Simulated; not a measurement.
# HfO2 (Fm-3m): modes against biaxial strain in the (001) plane

Aim: how do the optical modes of HfO2 (Fm-3m) shift and split under this strain?

Main program and level: unnamed code; DFT LDA, scalar-relativistic, plane waves, PAW; PAW set soft_1.

### Step 1. Set-up

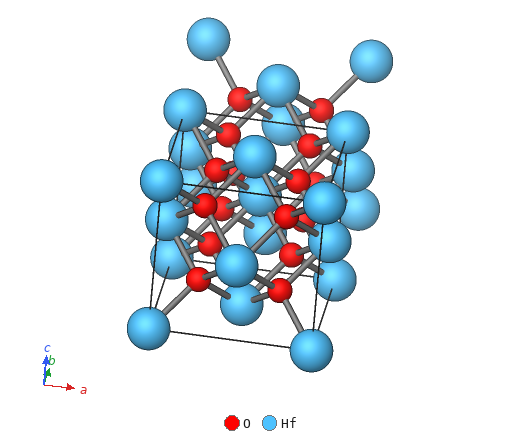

Start, viewed from a free direction; oxygen red, hafnium blue. 1×2×1 cells are drawn. This picture shows the conventional cell, with its axes. Some periodic images of atoms are drawn too.

Structure file:

```cif
data_structure
_symmetry_space_group_name_H-M 'P 1'
_symmetry_Int_Tables_number 1
_cell_length_a 3.6169
_cell_length_b 3.6169
_cell_length_c 3.6169
_cell_angle_alpha 60.000
_cell_angle_beta 60.000
_cell_angle_gamma 60.000
_cell_volume 33.46
loop_
_atom_site_label
_atom_site_type_symbol
_atom_site_fract_x
_atom_site_fract_y
_atom_site_fract_z
_atom_site_occupancy
O1 O 0.25000 0.25000 0.25000 1
O2 O 0.75000 0.75000 0.75000 1
Hf3 Hf 0.00000 0.00000 0.00000 1
```

### Step 2. A rough relaxation first

The start is far from rest, so a relaxation with loose tolerances brings it close first.

Input file input.yaml:

```yaml
crystal:
  lattice:
    - [0.0, 2.5575, 2.5575]
    - [2.5575, 0.0, 2.5575]
    - [2.5575, 2.5575, 0.0]
  atoms:
    - { symbol: O, position: [0.25, 0.25, 0.25] }
    - { symbol: O, position: [0.75, 0.75, 0.75] }
    - { symbol: Hf, position: [0.0, 0.0, 0.0] }
kpoints:
  mp_grid: { grid: [6, 6, 6] }
hamiltonian:
  xc: lda
  pseudopotentials: { kind: paw, paw: { folder: soft_1 }, xc_functional: pbe }
scf:
  occupations: { method: gaussian, width: 0.1 }
output:
  forces: true
  stress: true
  eigenvalues: true
relax:
  adjacent_minimum: "off"
  f_tol: 0.05
  max_steps: 80
  cell: { stress_tol: 0.5 }
```

The run is started by

```bash
> dft run input.yaml --threads 8 --pin off --max-ram 20480MiB --backend cpu --events-out ev --progress --plain --runs-dir out
```

Numbers of over 12 decimals in the logs are rounded to 6 here.

What it wrote:

```text
The last accepted step is kept in <dir> (removed where the run ends without a failure and the disk answers)
Engine: dft, aarch64-unknown-linux-gnu
Pseudopotentials: kind: paw
Pseudopotential: O, paw, valence charge 6, recommended cutoff 420 eV (normal), soft_1/O.paw
Pseudopotential: Hf, paw, valence charge 26, recommended cutoff 420 eV (normal), soft_1/Hf.paw
Functional definition: SPW92
[...]
F+E_penalty+E_count = -16593.62036798 eV   max|allowed force component| = 1.523e-17 eV/Å   (the final SCF, on the basis selected at the relaxed cell)
  cell:  # Å, volume = 31.3312 Å³
    - [0, 2.502162, 2.502162]
    - [2.502162, 0, 2.502162]
    - [2.502162, 2.502162, 0]
  atoms:
    - { symbol: O, position: [0.25, 0.25, 0.25] }
    - { symbol: O, position: [0.750000, 0.75, 0.750000] }
    - { symbol: Hf, position: [0, 0, 0] }
[key lines of the parts left out:]
SCF converged after 5 iterations
Free energy (F): -16593.620368 eV
Fermi energy:    17.022478 eV
P = ⅓ Tr σ = -0.4324 GPa (-4.324 kbar)
```

It took 2.2 s on 8 threads of Arm Neoverse N1, shared host; peak memory 0.32 GiB; 9.4 s of CPU time.

Step by step:

| step | energy less that of the first step (eV) | largest force component (eV/Å) | pressure (GPa) | volume (Å³) |
| --- | --- | --- | --- | --- |
| 1 | 0.0000 | 0.0000 | -16.46 | 33.46 |
| 2 | -0.1203 | 0.0000 | 5.06 | 30.80 |
| 3 | -0.1255 | 0.0000 | -0.50 | 31.38 |
| 4 | -0.1258 | 0.0000 | -0.01 | 31.33 |
| 5* | -0.1185 | 0.0000 | -0.43 | 31.33 |

Relaxation steps marked * repeat the geometry before them on a plane-wave basis chosen anew for their cell, so energy and pressure can jump there.

The run keeps the 48 symmetry operations that it works with, so distortions that break them were not tested.

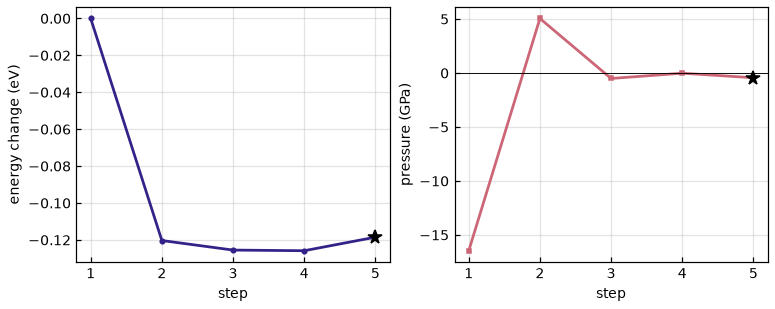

Energy and pressure along the relaxation. Stars mark steps on a basis chosen anew.

| conventional cell, symmetrised | before | after | change |
| --- | --- | --- | --- |
| a (Å) | 5.115 | 5.004 | -2.2 % |
| b (Å) | 5.115 | 5.004 | -2.2 % |
| c (Å) | 5.115 | 5.004 | -2.2 % |
| volume (Å³/atom) | 11.15 | 10.44 | -6.4 % |

The relaxed structure:

```xyz
3
Lattice="0.0000 2.5022 2.5022 2.5022 0.0000 2.5022 2.5022 2.5022 0.0000" Properties=species:S:1:pos:R:3 pbc="T T T"
O     1.2511    1.2511    1.2511
O     3.7532    3.7532    3.7532
Hf    0.0000    0.0000    0.0000
```

A gap read on the k-mesh alone can miss the band edges.

Numbers from this step:

```yaml
pressure: -0.4324 GPa
gap_on_the_k_mesh: 3.658 eV
volume_per_atom: 10.44 Å³
```

In this step the volume went from 11.15 to 10.44 Å³/atom.

### Step 3. Relaxation

The cell and atoms are relaxed, since residual forces and stress would shift the frequencies.

Input file input.yaml:

```yaml
crystal:
  lattice:
    - [0.0, 2.5021624955, 2.5021624955]
    - [2.5021624955, 0.0, 2.5021624955]
    - [2.5021624955, 2.5021624955, 0.0]
  atoms:
    - { symbol: O, position: [0.25, 0.25, 0.25] }
    - { symbol: O, position: [0.75, 0.75, 0.75] }
    - { symbol: Hf, position: [0.0, 0.0, 0.0] }
kpoints:
  mp_grid: { grid: [8, 8, 8] }
hamiltonian:
  xc: lda
  pseudopotentials: { kind: paw, paw: { folder: soft_1 }, xc_functional: pbe }
scf:
  occupations: { method: gaussian, width: 0.02 }
output:
  forces: true
  stress: true
  eigenvalues: true
  write_density: true
  write_potential: true
  elf: true
  volumetric_format: npy
relax:
  adjacent_minimum: "off"
  f_tol: 0.005
  max_steps: 80
  cell: { stress_tol: 0.05 }
```

What it wrote:

```text
[...]
Crystal: 3 atoms, lattice volume = 31.331 Å³
Basis set: ecut = 420 eV, 609 PW (Γ)
Bands: 23, of which v1, the nominal top of the filled ones, is band 19 counted from 1 (18 counted from 0)
Symmetry: 48 space group operations
[...]
k-points: 29 of 512
[...]
SCF iter   1: F=—  HF=-16594.311456 eV  |F-HF|=—  |Δ(HF+E_count)|=         —  Δρ=9.06e-2  dr2=1.96e0  ethr=3.10e-3  ⟨swp⟩=4.9  Hψ=2561  notcnv=0
[...]
SCF iter   8: F=-16593.620221 eV  HF=-16593.620221 eV  |F-HF|=1.78e-9  |Δ(HF+E_count)|=   3.10e-9  Δρ=2.74e-6  dr2=1.26e-9  ethr=1.29e-10  ⟨swp⟩=6.1  Hψ=4480  notcnv=0
SCF 1 converged in 8 iterations: F = -16593.620221 eV  dr2 = 1.26e-9
[...]
relax step   1: F+E_penalty+E_count = -16593.62022112 eV  Δ(F+E_penalty+E_count) = +0.000e0 eV  max|allowed force component| = 1.542e-18 eV/Å  Δτ_max = 0.0000 Å  P = -0.437 GPa  Ω = 31.331 Å³  (8 SCF iters, dr2 threshold 1.00e-7 eV, accepted)
Crystal: 3 atoms, lattice volume = 31.277 Å³
[...]
SCF iter   4: F=-16593.620564 eV  HF=-16593.620564 eV  |F-HF|=2.90e-8  |Δ(HF+E_count)|=   2.03e-7  Δρ=9.70e-6  dr2=2.50e-8  ethr=7.89e-10  ⟨swp⟩=9.7  Hψ=5173  notcnv=0
SCF 2 converged in 4 iterations: F = -16593.620564 eV  dr2 = 2.50e-8
relax step   2: F+E_penalty+E_count = -16593.62056423 eV  Δ(F+E_penalty+E_count) = -3.431e-4 eV  max|allowed force component| = 1.426e-17 eV/Å  Δτ_max = 0.0000 Å  P = +0.067 GPa  Ω = 31.277 Å³  energy of the carried Pulay correction = +2.803e-4 eV  (4 SCF iters, dr2 threshold 3.00e-7 eV, accepted)
Crystal: 3 atoms, lattice volume = 31.284 Å³
[...]
SCF iter   3: F=-16593.620528 eV  HF=-16593.620528 eV  |F-HF|=7.93e-9  |Δ(HF+E_count)|=   1.85e-8  Δρ=6.27e-6  dr2=8.29e-9  ethr=2.98e-11  ⟨swp⟩=6.8  Hψ=4701  notcnv=0
SCF 3 converged in 3 iterations: F = -16593.620528 eV  dr2 = 8.29e-9
relax step   3: F+E_penalty+E_count = -16593.62052839 eV  Δ(F+E_penalty+E_count) = +3.584e-5 eV  max|allowed force component| = 1.253e-17 eV/Å  Δτ_max = 0.0000 Å  P = +0.001 GPa  Ω = 31.284 Å³  energy of the carried Pulay correction = +2.429e-4 eV  (3 SCF iters, dr2 threshold 1.13e-8 eV, accepted)
[...]
SCF iter   5: F=-16593.620049 eV  HF=-16593.620049 eV  |F-HF|=7.28e-12  |Δ(HF+E_count)|=  2.18e-11  Δρ=7.44e-7  dr2=2.97e-11  ethr=1.00e-12  ⟨swp⟩=5.5  Hψ=4227  notcnv=0
SCF 4 converged in 5 iterations: F = -16593.620049 eV  dr2 = 2.97e-11
relax step   4: F+E_penalty+E_count = -16593.62004869 eV  Δ(F+E_penalty+E_count) = +4.797e-4 eV  max|allowed force component| = 1.156e-17 eV/Å  Δτ_max = 0.0000 Å  P = -0.013 GPa  Ω = 31.284 Å³  stress off target by 1.26e-2 GPa  SCF on the basis re-selected at this cell (its energy is not comparable with the rows above)  (5 SCF iters)
[...]
SCF converged after 5 iterations
Free energy (F): -16593.620049 eV
[...]
Internal energy: -16593.620049 eV  (E = F + TS)
E sigma→0 (E₀):  -16593.620049 eV
Fermi energy:    17.054184 eV
[...]
--- Stress (GPa, compression-positive) ---
       -0.012582       0.000000      -0.000000
        0.000000      -0.012582      -0.000000
       -0.000000      -0.000000      -0.012582
  P = ⅓ Tr σ = -0.0126 GPa (-0.126 kbar)
--- Band table (eV; the first three rows and the last of 29) ---
  k-point 0: bands = [... 15 lower, 9.4984, 14.5752, 14.5752, 14.5752, 18.9876, 18.9876, 21.1473, 26.0852]
  k-point 1: bands = [... 15 lower, 9.9824, 14.1077, 14.2593, 14.2593, 19.3134, 19.3134, 21.7484, 25.3051]
  k-point 2: bands = [... 15 lower, 11.0670, 13.1678, 13.7055, 13.7055, 19.7901, 19.7901, 22.3344, 24.7311]
  k-point 28: bands = [... 15 lower, 12.5098, 12.5098, 13.6786, 14.9985, 20.0072, 20.3672, 22.5849, 22.5849]
--- Relaxed structure (3 steps of the walk, 3 accepted, 1 SCFs on fresh bases) ---
[...]
cell:  # Å, volume = 31.2840 Å³
    - [0, 2.500908, 2.500908]
    - [2.500908, 0, 2.500908]
    - [2.500908, 2.500908, 0]
  atoms:
    - { symbol: O, position: [0.25, 0.25, 0.25] }
    - { symbol: O, position: [0.75, 0.75, 0.75] }
    - { symbol: Hf, position: [0, 0, 0] }
```

Elapsed: 2.4 s, on 8 threads; peak memory 0.34 GiB; 11 s of CPU time.

Little changed from the start: no atom moved by 0.005 Å and no cell edge by 0.1 %.

Numbers from this step:

```yaml
pressure: -0.01258 GPa
gap_on_the_k_mesh: 3.661 eV
volume_per_atom: 10.43 Å³
```

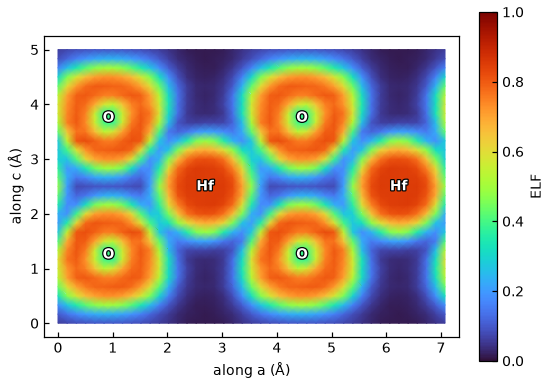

ELF in the ac plane of a cell with a along [110], b along [-110] and c along [001] of the cube at fractional y = 0.000, with atoms of O and Hf within 0.2 Å of it. It is the smooth field of the valence electrons, not physical close to the nuclei. The map starts off the cell's origin, so that atoms lie inside it.

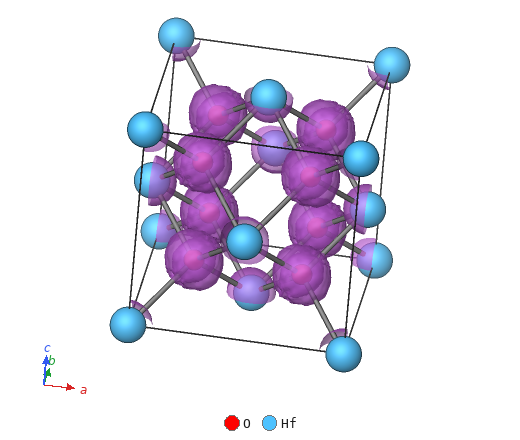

Surface of ELF = 0.78.

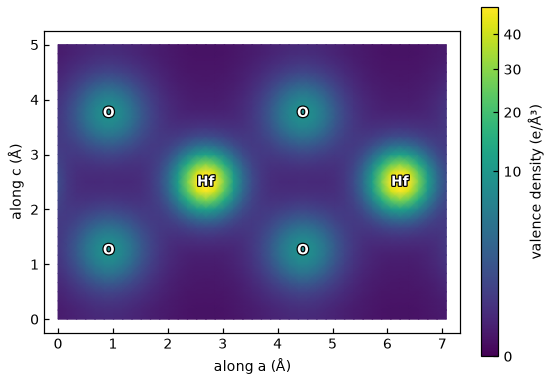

Valence density in the ac plane of a cell with a along [110], b along [-110] and c along [001] of the cube at fractional y = 0.000, with atoms of O and Hf within 0.2 Å of it. It is the smooth field of the valence electrons, not physical close to the nuclei. The map starts off the cell's origin, so that atoms lie inside it. The colour scale is stretched toward low values.

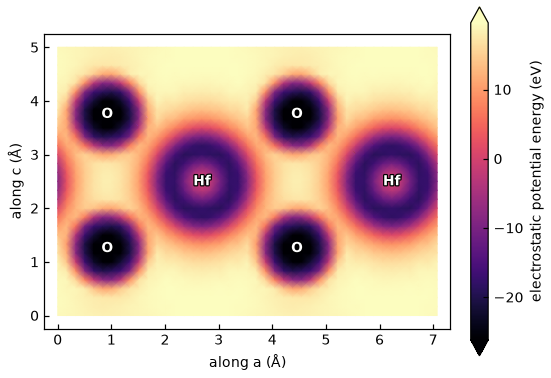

Electrostatic potential energy in the ac plane of a cell with a along [110], b along [-110] and c along [001] of the cube at fractional y = 0.000, with atoms of O and Hf within 0.2 Å of it. With pseudopotentials it is smooth inside the atoms' cores, unlike the true potential. The map starts off the cell's origin, so that atoms lie inside it.

In this step the volume went from 10.44 to 10.43 Å³/atom.

### Step 4. Tight relaxation

Phonons need small forces and stress, so the relaxation is finished with tight tolerances on 8×8×8 k points.

input.yaml, the sections that differ from step 3:

```yaml
crystal:
  lattice:
    - [0.0, 2.5009076383, 2.5009076383]
    - [2.5009076383, 0.0, 2.5009076383]
    - [2.5009076383, 2.5009076383, 0.0]
  atoms:
    - { symbol: O, position: [0.25, 0.25, 0.25] }
    - { symbol: O, position: [0.75, 0.75, 0.75] }
    - { symbol: Hf, position: [0.0, 0.0, 0.0] }
scf:
  occupations: { method: fixed }
output:
  forces: true
  stress: true
  eigenvalues: true
relax:
  adjacent_minimum: "off"
  f_tol: 0.001
  max_steps: 60
  cell: { stress_tol: 0.01 }
# kpoints, hamiltonian: as in step 3
```

What it wrote:

```text
[...]
Crystal: 3 atoms, lattice volume = 31.284 Å³
Basis set: ecut = 420 eV, 609 PW (Γ)
Bands: 23, of which v1, the nominal top of the filled ones, is band 19 counted from 1 (18 counted from 0)
Symmetry: 48 space group operations
[...]
k-points: 29 of 512
[...]
k-point 28: bands = [... 15 lower, 12.5106, 12.5106, 13.6795, 14.9995, 20.0084, 20.3684, 22.5864, 22.5864]
--- Relaxed structure (2 steps of the walk, 2 accepted, 1 SCFs on fresh bases) ---
[...]
cell:  # Å, volume = 31.2825 Å³
    - [0, 2.500866, 2.500866]
    - [2.500866, 0, 2.500866]
    - [2.500866, 2.500866, 0]
  atoms:
    - { symbol: O, position: [0.25, 0.25, 0.25] }
    - { symbol: O, position: [0.75, 0.75, 0.75] }
    - { symbol: Hf, position: [0, 0, 0] }
[key lines of the parts left out:]
SCF converged after 4 iterations
Free energy (F): -16593.620057 eV
Fermi energy:    15.224508 eV
P = ⅓ Tr σ = 0.0014 GPa (0.014 kbar)
```

It took 1.7 s on 8 threads; peak memory 0.33 GiB; 7.7 s of CPU time.

Little changed from the start: no atom moved by 0.005 Å and no cell edge by 0.1 %.

Numbers from this step:

* pressure: 0.001431 GPa

The forces vanish by symmetry and the pressure is 0.001 GPa, within the tolerances set. The cell now holds 10.43 Å³/atom.

(Continued in part 2 of 3.)

[Logs are printed without paths, hosts, clocks, repeated set-up lines and the standing remarks that a program may print on its own settings, such as how far it seeks lower states.]

[Hosts, paths, dates, database ids (printed as entryN), source tags and the programs' standing remarks are cut or masked in the printed files.]
